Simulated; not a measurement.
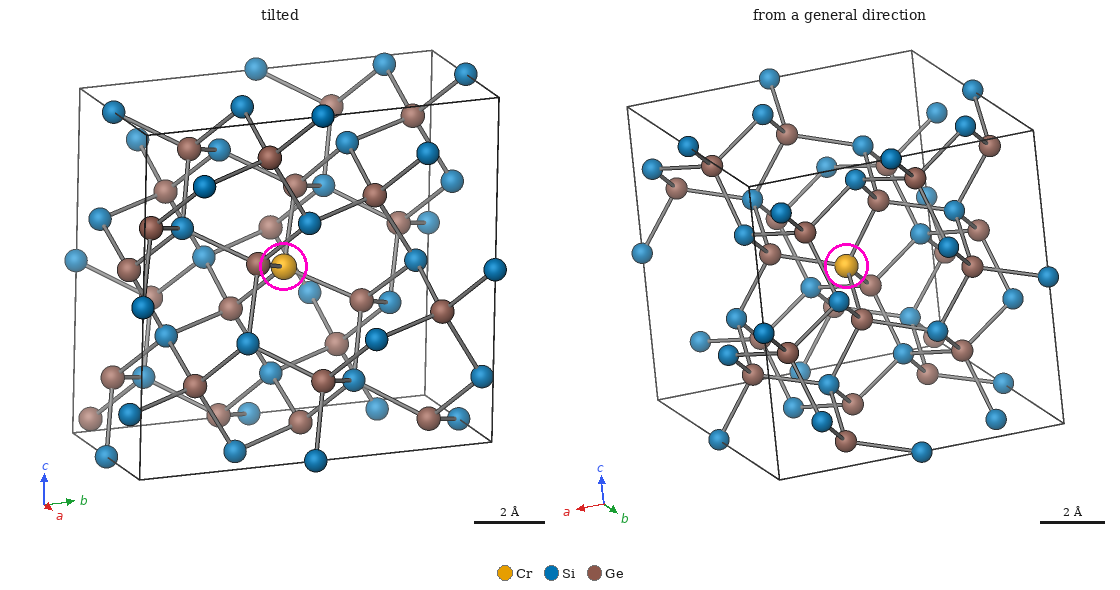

A ball-and-stick rendering, viewed slightly off an axis and from a general direction. The edges of the supercell are marked. The host is SiGe, in a cell of 48 sites, and the cell carries a charge of -1. A ring marks the defect's site.

Spot the defect.

Answer. Chromium on a silicon site (a substitutional impurity). It is bonded to four Ge in a distorted tetrahedral arrangement at about 2.4 Å.

The numbers come from an electronic-structure code, DFT PBE, scalar-relativistic, plane waves, PAW, using a kinetic-energy cutoff of 420 eV, k-point mesh 2×2×2, Gaussian smearing of 0.02 eV, collinear spins.

Does the defect leave unpaired spin?

Answer. Yes, 3.0 μB in the cell.

The atoms were relaxed in the host's cell with the program, DFT PBE, scalar-relativistic, plane waves, PAW.

Run time: a run of the PBE relaxation behind this (48 atoms in its input) took 2.1 min of wall time on 4 threads of Intel Xeon Platinum 8259CL (Skylake/Cascade Lake), with a peak memory of 5.2 GiB. The machine was shared, so the time is rough. The program was a development build.
